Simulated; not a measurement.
# Single-point calculation of C3H8Ga

C3H8Ga, multiplicity 2, computed with UKS CAM-B3LYP-D4/def2-TZVPP.

The geometry comes from this level: PBE0-D4/def2-TZVP.

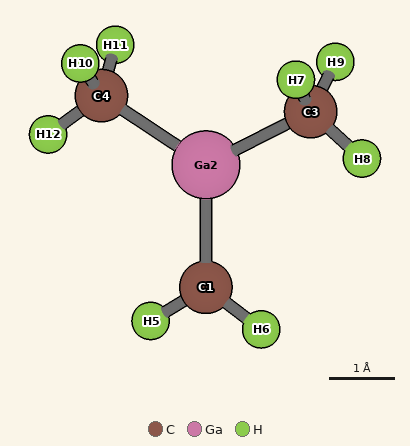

*The structure (ball-and-stick view, seen at a tilt; atoms are numbered from 1 in the order of the input). Sticks mark near contacts.*

**Summary**

| quantity | value |
| --- | --- |
| outcome | converged |
| total energy | −55620.8552 eV |
| mean-field energy | −55620.6725 eV |
| dispersion energy | −0.1828 eV |
| ⟨S²⟩ | 0.753 |
| SCF solution under orbital rotations | stable |
| hardware | 4 CPU threads, shared host |
| wall time | 5.5 s (CPU time 20 s) |
| peak memory | 1.1 GiB |

**Input**
```yaml
crystal:
  periodic: [false, false, false]
  atoms:
    - {symbol: C, position_ang: [-0.729298, -1.774955, 1.384961]}
    - {symbol: Ga, position_ang: [-0.889325, 0.002694, 0.608754]}
    - {symbol: C, position_ang: [-1.590350, 0.202870, -1.223605]}
    - {symbol: C, position_ang: [-0.355341, 1.577569, 1.668799]}
    - {symbol: H, position_ang: [-0.352987, -1.961630, 2.388955]}
    - {symbol: H, position_ang: [-1.005763, -2.687629, 0.860540]}
    - {symbol: H, position_ang: [-0.879801, 0.751518, -1.848108]}
    - {symbol: H, position_ang: [-1.796938, -0.757619, -1.698008]}
    - {symbol: H, position_ang: [-2.515985, 0.785837, -1.212693]}
    - {symbol: H, position_ang: [0.395716, 2.163852, 1.132022]}
    - {symbol: H, position_ang: [-1.214590, 2.235783, 1.827500]}
    - {symbol: H, position_ang: [0.051565, 1.305325, 2.643777]}
basis:
  gaussian: {orbitals: def2-TZVPP}
magnetization: {spin_polarized: true, initial_magnetization: 1}
hamiltonian: {xc: {name: CAM-B3LYP}, dispersion: d4}
```

Launched with:
```bash
dft run in.yaml --threads 4 --pin off --events-out ev --progress --plain --max-ram 66560MiB --backend cpu
```

**What the program printed**
```
Functional definition: CAM-B3LYP
  name "CAM-B3LYP"
  cite "Yanai, Tew & Handy, Chem. Phys. Lett. 393, 51 (2004) doi:10.1016/j.cplett.2004.06.011"
  cite "Iikura, Tsuneda, Yanai & Hirao, J. Chem. Phys. 115, 3540 (2001) doi:10.1063/1.1383587"
  cite "Becke, Phys. Rev. A 38, 3098 (1988) doi:10.1103/PhysRevA.38.3098"
  cite "Lee, Yang & Parr, Phys. Rev. B 37, 785 (1988) doi:10.1103/PhysRevB.37.785"
  cite "Vosko, Wilk & Nusair, Can. J. Phys. 58, 1200 (1980) doi:10.1139/p80-159"
  parameter alpha = 0.19
  parameter beta = 0.46
  parameter omega = 0.33/bohr
  parameter ac = 0.81
  # Exact exchange under (alpha + beta erf(omega r))/r, Becke's under what is left of 1/r.
  exchange = (1 - alpha - beta)*b88_x + beta*b88_x_sr(omega) + alpha*exact_x + beta*exact_x_lr(omega)
  correlation = (1 - ac)*vwn5_c + ac*lyp_c
1415 factors; their error is unknown
369 factors; integrals over basis functions are off by at most 1.0e-5 eV
mean field evaluation 1: about -55610.4027 eV, gradient 5.0e1 eV
mean field evaluation 2: about -55611.7169 eV, gradient 4.8e1 eV
mean field evaluation 4: about -55620.5401 eV, gradient 1.4e0 eV
mean field evaluation 8: about -55620.5471 eV, gradient 2.6e-2 eV
mean field evaluation 16: about -55620.6723 eV, gradient 2.6e-5 eV
mean field -55620.67230136 eV, -2044.0220060291 hartree, gradient 2.6e-5 eV, S^2 0.753299; 0 other end points of the search recorded, 0 dependent functions left out
reference -55620.67245117 eV, -2044.0220115345 hartree; 29, 28 occupied and 224, 225 virtual orbitals, 1415 factors
Total energy: -55620.85522668 eV, -2044.0287284107 hartree
```

Hardware used: 4 threads of AMD EPYC 7R13. The machine was shared with other jobs. The program was a development build.
